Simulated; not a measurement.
# C2H6FNSi: single-point calculation

- system: C2H6FNSi, multiplicity 7
- method: UKS SPW92/cc-pVDZ

Some settings of this run were made unusual or wrong on purpose. The geometry comes from this level: PBE0-D4/def2-TZVP. Figures and captions count atoms from 1; the log counts them from 0 in places.

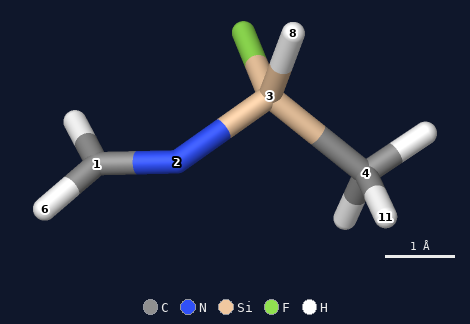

The input geometry (stick view, seen on its broad side; atoms are numbered from 1 in the order of the input).

Input
```yaml
crystal:
  periodic: [false, false, false]
  atoms:
    - {symbol: C, position_ang: [-0.160716, 2.085961, 0.713015]}
    - {symbol: N, position_ang: [-0.400056, 0.860154, 0.854471]}
    - {symbol: Si, position_ang: [0.533915, -0.473290, 0.286229]}
    - {symbol: C, position_ang: [-0.496024, -1.503096, -0.852449]}
    - {symbol: F, position_ang: [1.843877, 0.017082, -0.507995]}
    - {symbol: H, position_ang: [-0.845972, 2.834981, 1.127524]}
    - {symbol: H, position_ang: [0.717628, 2.485268, 0.185340]}
    - {symbol: H, position_ang: [1.006549, -1.214613, 1.477848]}
    - {symbol: H, position_ang: [0.070737, -2.364878, -1.211959]}
    - {symbol: H, position_ang: [-0.818408, -0.918395, -1.717250]}
    - {symbol: H, position_ang: [-1.386229, -1.866074, -0.334173]}
basis:
  gaussian: {orbitals: cc-pVDZ}
magnetization: {spin_polarized: true, initial_magnetization: 6}
hamiltonian: {xc: {name: SPW92}}
scf: {lower_state_search: off}
output: {forces: true}
```

Launch command:
```bash
dft run in.yaml --threads 4 --pin off --events-out ev --progress --plain --max-ram 10444MiB
```

What the program printed
```
Functional definition: SPW92
  name "SPW92"
  cite "Dirac, Proc. Camb. Phil. Soc. 26, 376 (1930) doi:10.1017/S0305004100016108"
  cite "Slater, Phys. Rev. 81, 385 (1951) doi:10.1103/PhysRev.81.385"
  cite "Perdew & Wang, Phys. Rev. B 45, 13244 (1992) doi:10.1103/PhysRevB.45.13244"
  exchange = slater_x
  correlation = pw_c
these checks for a lower state are left out or cut short: stability, starts, cluster_reference, orbital_swaps, neighbouring_geometries, increment
1280 factors; their error is unknown
mean field evaluation 1: about -14132.7501 eV, gradient 6.1e1 eV
mean field evaluation 2: about -14035.5597 eV, gradient 1.4e2 eV
mean field evaluation 4: about -14139.3454 eV, gradient 4.8e1 eV
mean field evaluation 8: about -14154.7187 eV, gradient 9.8e0 eV
mean field evaluation 16: about -14155.4567 eV, gradient 2.8e0 eV
mean field -14155.46934982 eV, -520.2039036842 hartree, gradient 1.2e-6 eV, S^2 12.003896; 0 other end points of the search recorded, 0 dependent functions left out
the calculation of the forces begins
reference -14155.46938515 eV, -520.2039049826 hartree; 27, 21 occupied and 77, 83 virtual orbitals, 1280 factors
Total energy: -14155.46938515 eV, -520.2039049826 hartree
Atom 0 at    -0.160716     2.085961     0.713015 Å, force     0.141655     7.424653     0.533141 eV/Å
Atom 1 at    -0.400056     0.860154     0.854471 Å, force    -2.606720    -5.477816     0.568842 eV/Å
Atom 2 at     0.533915    -0.473290     0.286229 Å, force     0.259707    -3.359887     2.289199 eV/Å
Atom 3 at    -0.496024    -1.503096    -0.852449 Å, force    -1.207028    -1.960832    -1.878198 eV/Å
Atom 4 at     1.843877     0.017082    -0.507995 Å, force     3.412130     1.648941    -2.447989 eV/Å
Atom 5 at    -0.845972     2.834981     1.127524 Å, force    -0.472733     0.749215     0.193508 eV/Å
Atom 6 at     0.717628     2.485268     0.185340 Å, force     1.013692     0.052962    -0.782092 eV/Å
Atom 7 at     1.006549    -1.214613     1.477848 Å, force     0.437542    -0.182013     1.785490 eV/Å
Atom 8 at     0.070737    -2.364878    -1.211959 Å, force     0.455577    -0.048857     0.096028 eV/Å
Atom 9 at    -0.818408    -0.918395    -1.717250 Å, force    -0.330112     1.585605    -1.714283 eV/Å
Atom 10 at    -1.386229    -1.866074    -0.334173 Å, force    -1.103710    -0.431971     1.356355 eV/Å
Dipole moment:    -0.508723     0.267467     0.166269 e Å
Checks for a lower state left out: stability, starts, cluster_reference, orbital_swaps, neighbouring_geometries, increment
```

Outcome

- outcome: converged
- total energy: −14155.4694 eV
- ⟨S²⟩: 12.004
- largest force (length of the vector): 7.445 eV/Å
- dipole moment: 2.87 D
- hardware: 4 threads of Arm Neoverse V2, 23 GiB of memory available, shared host
- wall time: 0.95 s (CPU time 3.3 s)
- peak memory: 0.14 GiB

Diagnosis

A setting was made wrong on purpose: spin. The program still converged, but the numbers can't be taken as results for the intended system.
